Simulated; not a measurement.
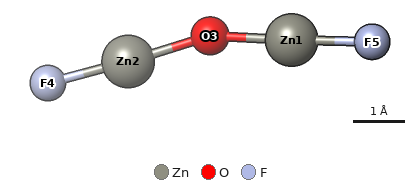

*The structure as given in the input (ball-and-stick view, seen at a tilt; atoms are numbered from 1 in the order of the input). Sticks mark near contacts.*

Bond lengths as drawn: F–Zn 1.67 Å and O–Zn 1.71 Å.

**Geometry relaxation, with input and output: Zn2OF2**

System: Zn2OF2.
Method: RKS PBE0-D4/def2-SVP.

The geometry: GFN1-xTB start. Figures and captions count atoms from 1; the log counts them from 0 in places.

The input:
```yaml
crystal:
  periodic: [false, false, false]
  atoms:
    - {symbol: Zn, position_ang: [1.376290, -0.927110, 0.253780]}
    - {symbol: Zn, position_ang: [-1.339730, 0.963150, -0.301350]}
    - {symbol: O, position_ang: [0.159220, 0.130540, -0.329390]}
    - {symbol: F, position_ang: [-2.782380, 1.799060, -0.367150]}
    - {symbol: F, position_ang: [2.586600, -1.965640, 0.744110]}
basis:
  gaussian: {orbitals: def2-SVP}
hamiltonian: {xc: pbe0, dispersion: d4}
scf: {omitted_lower_state_checks: [starts]}
output: {orbitals: {seedname: orbitals}}
relax: {f_tol: 0.02, max_steps: 100}
```

Run as:
```bash
dft run in.yaml --threads 4 --pin off --events-out ev --progress --plain --max-ram 3916MiB
```

Output:
```
Functional definition: PBE0
  name "PBE0"
  cite "Adamo & Barone, J. Chem. Phys. 110, 6158 (1999) doi:10.1063/1.478522"
  cite "Perdew, Burke & Ernzerhof, Phys. Rev. Lett. 77, 3865 (1996) doi:10.1103/PhysRevLett.77.3865"
  parent pbe
  parameter a = 0.25
  parameter kappa = 0.804
  parameter beta = 0.06672455060314922
  exchange = (1 - a)*pbe_x(kappa = kappa, mu = beta*pi^2/3) + a*exact_x
  correlation = pbe_c(beta = beta)
these checks for a lower state are left out or cut short: starts
1046 factors; integrals over basis functions are off by at most 2.8e-4 eV
mean field evaluation 1: about -104269.5032 eV, gradient 8.6e1 eV
mean field evaluation 2: about -104230.3541 eV, gradient 1.7e2 eV
mean field evaluation 4: about -104281.2064 eV, gradient 1.1e1 eV
mean field evaluation 8: about -104281.5577 eV, gradient 9.7e-2 eV
mean field evaluation 16: about -104281.5577 eV, gradient 5.0e-5 eV
mean field -104281.55770298 eV, -3832.2765610060 hartree, gradient 5.0e-5 eV, S^2 0.000000; 0 other end points of the search recorded, 0 dependent functions left out
the calculation of the forces begins
reference -104281.55776206 eV, -3832.2765631770 hartree; 43, 43 occupied and 61, 61 virtual orbitals, 1046 factors
relax step   1: F+E_penalty+E_count = -104281.63229832 eV  Δ(F+E_penalty+E_count) = +0.000e0 eV  max|allowed force component| = 1.798e0 eV/Å  Δτ_max = 0.0000 Å  (26 SCF iters, accepted)
these checks for a lower state are left out or cut short: starts, cluster_reference, orbital_swaps, neighbouring_geometries, increment
1046 factors; integrals over basis functions are off by at most 2.8e-4 eV
mean field -104281.65729477 eV, -3832.2802209367 hartree, gradient 9.8e-6 eV, S^2 0.000000; 0 other end points of the search recorded, 0 dependent functions left out
the calculation of the forces begins
reference -104281.65735418 eV, -3832.2802231200 hartree; 43, 43 occupied and 61, 61 virtual orbitals, 1046 factors
relax step   2: F+E_penalty+E_count = -104281.73135629 eV  Δ(F+E_penalty+E_count) = -9.906e-2 eV  max|allowed force component| = 9.020e-1 eV/Å  Δτ_max = 0.0348 Å  (32 SCF iters, accepted)
these checks for a lower state are left out or cut short: starts, cluster_reference, orbital_swaps, neighbouring_geometries, increment
1046 factors; integrals over basis functions are off by at most 2.9e-4 eV
mean field -104281.70052597 eV, -3832.2818096541 hartree, gradient 9.5e-6 eV, S^2 0.000000; 0 other end points of the search recorded, 0 dependent functions left out
the calculation of the forces begins
reference -104281.70058589 eV, -3832.2818118559 hartree; 43, 43 occupied and 61, 61 virtual orbitals, 1046 factors
relax step   3: F+E_penalty+E_count = -104281.77401890 eV  Δ(F+E_penalty+E_count) = -4.266e-2 eV  max|allowed force component| = 1.104e-1 eV/Å  Δτ_max = 0.0460 Å  (31 SCF iters, accepted)
these checks for a lower state are left out or cut short: starts, cluster_reference, orbital_swaps, neighbouring_geometries, increment
1046 factors; integrals over basis functions are off by at most 2.9e-4 eV
mean field evaluation 32: about -104281.5118 eV, gradient 4.2e0 eV
mean field -104281.71307430 eV, -3832.2822707966 hartree, gradient 9.6e-6 eV, S^2 0.000000; 0 other end points of the search recorded, 0 dependent functions left out
the calculation of the forces begins
reference -104281.71313403 eV, -3832.2822729916 hartree; 43, 43 occupied and 61, 61 virtual orbitals, 1046 factors
relax step   4: F+E_penalty+E_count = -104281.78679593 eV  Δ(F+E_penalty+E_count) = -1.278e-2 eV  max|allowed force component| = 1.203e-1 eV/Å  Δτ_max = 0.1062 Å  (31 SCF iters, accepted)
these checks for a lower state are left out or cut short: starts, cluster_reference, orbital_swaps, neighbouring_geometries, increment
1046 factors; integrals over basis functions are off by at most 2.8e-4 eV
mean field -104281.72412388 eV, -3832.2826768612 hartree, gradient 1.7e-5 eV, S^2 0.000000; 0 other end points of the search recorded, 0 dependent functions left out
the calculation of the forces begins
reference -104281.72418318 eV, -3832.2826790406 hartree; 43, 43 occupied and 61, 61 virtual orbitals, 1046 factors
relax step   5: F+E_penalty+E_count = -104281.79809862 eV  Δ(F+E_penalty+E_count) = -1.130e-2 eV  max|allowed force component| = 1.958e-1 eV/Å  Δτ_max = 0.1964 Å  (30 SCF iters, accepted)
these checks for a lower state are left out or cut short: starts, cluster_reference, orbital_swaps, neighbouring_geometries, increment
1046 factors; integrals over basis functions are off by at most 2.8e-4 eV
mean field -104281.72858373 eV, -3832.2828407578 hartree, gradient 9.5e-6 eV, S^2 0.000000; 0 other end points of the search recorded, 0 dependent functions left out
the calculation of the forces begins
reference -104281.72864286 eV, -3832.2828429306 hartree; 43, 43 occupied and 61, 61 virtual orbitals, 1046 factors
relax step   6: F+E_penalty+E_count = -104281.80282827 eV  Δ(F+E_penalty+E_count) = -4.730e-3 eV  max|allowed force component| = 1.351e-1 eV/Å  Δτ_max = 0.0427 Å  (31 SCF iters, accepted)
these checks for a lower state are left out or cut short: starts, cluster_reference, orbital_swaps, neighbouring_geometries, increment
1046 factors; integrals over basis functions are off by at most 2.8e-4 eV
mean field -104281.73006811 eV, -3832.2828953075 hartree, gradient 2.5e-5 eV, S^2 0.000000; 0 other end points of the search recorded, 0 dependent functions left out
the calculation of the forces begins
reference -104281.73012694 eV, -3832.2828974698 hartree; 43, 43 occupied and 61, 61 virtual orbitals, 1046 factors
relax step   7: F+E_penalty+E_count = -104281.80460330 eV  Δ(F+E_penalty+E_count) = -1.775e-3 eV  max|allowed force component| = 3.952e-3 eV/Å  Δτ_max = 0.0392 Å  (30 SCF iters, accepted)
```

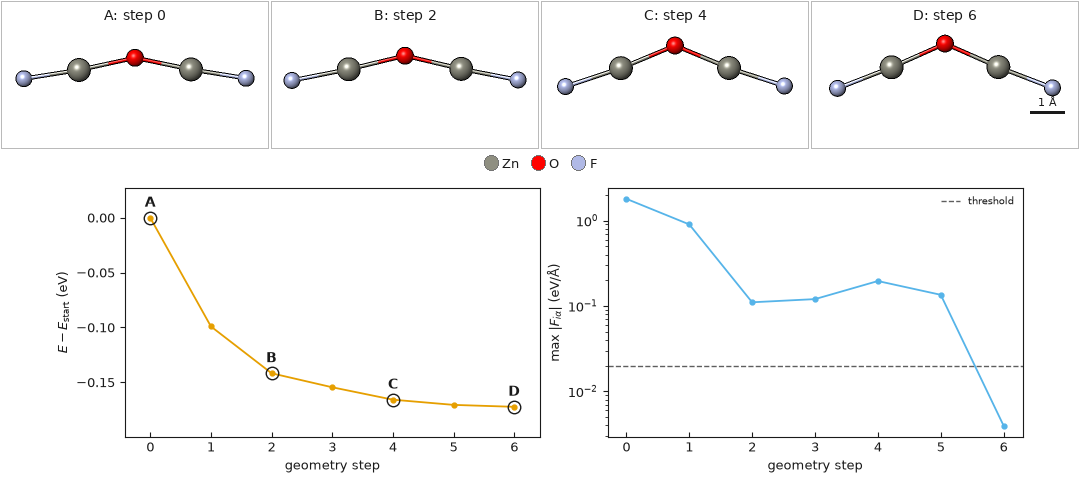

*Frames of the relaxation (ball-and-stick view, seen on its broad side) above the curves, on which the letters mark them (the first geometry is step 0 here and step 1 in the log).*

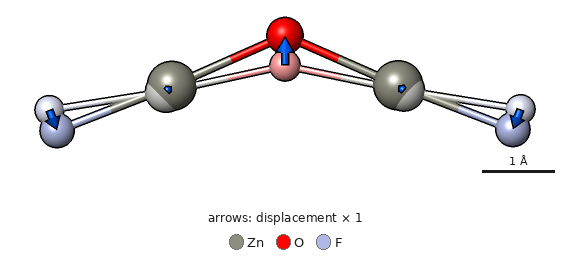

*Start (faint) and end (solid) with the displacements as blue arrows, at true length (ball-and-stick view, seen on its broad side). The two geometries are laid on each other by the best rigid fit.*

After 6 geometry steps the energy has fallen by 0.172 eV. Largest force component: 1.8 eV/Å at the start, 0.004 eV/Å at the end. The largest move after the best rigid fit is that of O3, 0.42 Å. By element the largest moves are O 0.42 Å, F 0.31 Å, Zn 0.11 Å. Among the contacts that change: Zn1–F5 1.668 → 1.735 Å, Zn1–O3 1.715 → 1.746 Å. Among the angles that change: Zn1–O3–Zn2 156.1° → 132.5°. (Atoms are counted from 1 in the order of the input.)

```
these checks for a lower state are left out or cut short: starts
1046 factors; integrals over basis functions are off by at most 2.8e-4 eV
mean field -104281.73006811 eV, -3832.2828953075 hartree, gradient 2.5e-5 eV, S^2 0.000000; 0 other end points of the search recorded, 0 dependent functions left out
the calculation of the forces begins
reference -104281.73012694 eV, -3832.2828974698 hartree; 43, 43 occupied and 61, 61 virtual orbitals, 1046 factors
Total energy: -104281.80466214 eV, -3832.2856365876 hartree
Atom 0 at     1.336104    -0.865428     0.175170 Å, force    -0.000089     0.001487    -0.001414 eV/Å
Atom 1 at    -1.244967     0.941778    -0.357770 Å, force     0.002217    -0.000142    -0.001071 eV/Å
Atom 2 at     0.340036     0.285068    -0.680145 Å, force     0.001319     0.001646    -0.003952 eV/Å
Atom 3 at    -2.813788     1.638421    -0.105073 Å, force    -0.002732    -0.000750     0.002992 eV/Å
Atom 4 at     2.382614    -1.999839     0.967818 Å, force    -0.000715    -0.002241     0.003445 eV/Å
Dipole moment:     0.044616     0.037345    -0.089687 e Å
Checks for a lower state left out: starts
```

Trajectory as extended XYZ (Å, eV, eV/Å), 7 frames, from step=1 to step=7:
```
5
Properties=species:S:1:pos:R:3:forces:R:3 step=1 energy=-104281.63230
Zn    1.3763   -0.9271    0.2538   -1.2688   1.0195  -0.4746
Zn   -1.3397    0.9631   -0.3014    1.4549  -0.8727   0.0801
O     0.1592    0.1305   -0.3294    0.0985   0.0963  -0.1847
F    -2.7824    1.7991   -0.3671   -1.7976   1.0387  -0.0530
F     2.5866   -1.9656    0.7441    1.5130  -1.2818   0.6322
5
Properties=species:S:1:pos:R:3:forces:R:3 step=2 energy=-104281.73136
Zn    1.3808   -0.9292    0.2492   -0.6368   0.4812  -0.2172
Zn   -1.3407    0.9673   -0.3082    0.7001  -0.4364   0.0497
O     0.1672    0.1378   -0.3435    0.0828   0.0775  -0.1496
F    -2.8139    1.8118   -0.3594   -0.9020   0.5167  -0.0115
F     2.6066   -1.9877    0.7619    0.7559  -0.6389   0.3286
5
Properties=species:S:1:pos:R:3:forces:R:3 step=3 energy=-104281.77402
Zn    1.3851   -0.9292    0.2376   -0.0746  -0.0030   0.0368
Zn   -1.3367    0.9724   -0.3223    0.0089  -0.0509   0.0496
O     0.1874    0.1558   -0.3799    0.0643   0.0532  -0.1104
F    -2.8511    1.8152   -0.3325   -0.0401   0.0263   0.0047
F     2.6152   -2.0141    0.7971    0.0415  -0.0257   0.0194
5
Properties=species:S:1:pos:R:3:forces:R:3 step=4 energy=-104281.78680
Zn    1.3685   -0.9163    0.2237    0.0605  -0.0926   0.0811
Zn   -1.3145    0.9620   -0.3301   -0.1203   0.0355   0.0421
O     0.2332    0.1954   -0.4671    0.0560   0.0496  -0.1133
F    -2.8494    1.7740   -0.2719    0.0539  -0.0331   0.0062
F     2.5622   -2.0151    0.8455   -0.0501   0.0405  -0.0161
5
Properties=species:S:1:pos:R:3:forces:R:3 step=5 energy=-104281.79810
Zn    1.3400   -0.8893    0.1995    0.0373   0.0153  -0.0275
Zn   -1.2734    0.9434   -0.3417   -0.0040   0.0331  -0.0277
O     0.3169    0.2666   -0.6299   -0.0680  -0.0656   0.1292
F    -2.8383    1.6920   -0.1600    0.1958  -0.1135  -0.0024
F     2.4548   -2.0126    0.9321   -0.1611   0.1307  -0.0717
5
Properties=species:S:1:pos:R:3:forces:R:3 step=6 energy=-104281.80283
Zn    1.3425   -0.8761    0.1829    0.0489  -0.0506   0.0423
Zn   -1.2584    0.9460   -0.3547   -0.0801   0.0352   0.0199
O     0.3262    0.2739   -0.6512   -0.0072  -0.0125   0.0168
F    -2.8283    1.6644   -0.1299    0.1351  -0.0662  -0.0164
F     2.4179   -2.0082    0.9530   -0.0967   0.0941  -0.0625
5
Properties=species:S:1:pos:R:3:forces:R:3 step=7 energy=-104281.80460
Zn    1.3361   -0.8654    0.1752   -0.0001   0.0015  -0.0014
Zn   -1.2450    0.9418   -0.3578    0.0022  -0.0001  -0.0011
O     0.3400    0.2851   -0.6801    0.0013   0.0016  -0.0040
F    -2.8138    1.6384   -0.1051   -0.0027  -0.0008   0.0030
F     2.3826   -1.9998    0.9678   -0.0007  -0.0022   0.0034
```

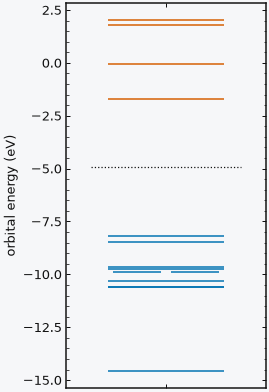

*Orbital energies near the frontier; the dotted line parts filled from empty levels, and levels within 0.02 eV of each other stand side by side.*

Highest filled −8.16 eV, lowest empty −1.71 eV, 6.45 eV apart.

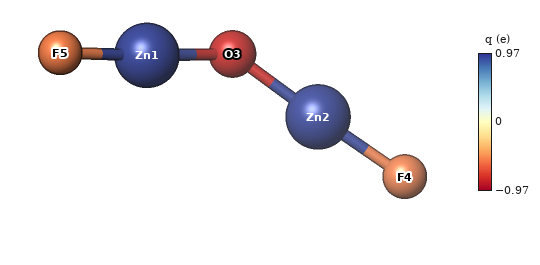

*Mulliken charges, as the colour of each atom (ball-and-stick view, seen at an oblique angle; atoms are numbered from 1 in the order of the input; Mulliken charges depend strongly on the basis).*

By element: Zn +0.92, O −0.80 and F −0.52 e.

Results in brief:

| quantity | value |
| --- | --- |
| outcome | converged |
| total energy | −104281.8047 eV |
| mean-field energy | −104281.7301 eV |
| dispersion energy | −0.0745 eV |
| SCF solution under orbital rotations | stable |
| HOMO | −8.16 eV |
| LUMO | −1.71 eV |
| largest force (length of the vector) at the end | 0.004 eV/Å |
| dipole moment | 0.51 D |
| hardware | 4 threads of Arm Neoverse V2, 23 GiB of memory available, shared host |
| wall time | 13 s (CPU time 46 s) |
| peak memory | 0.25 GiB |
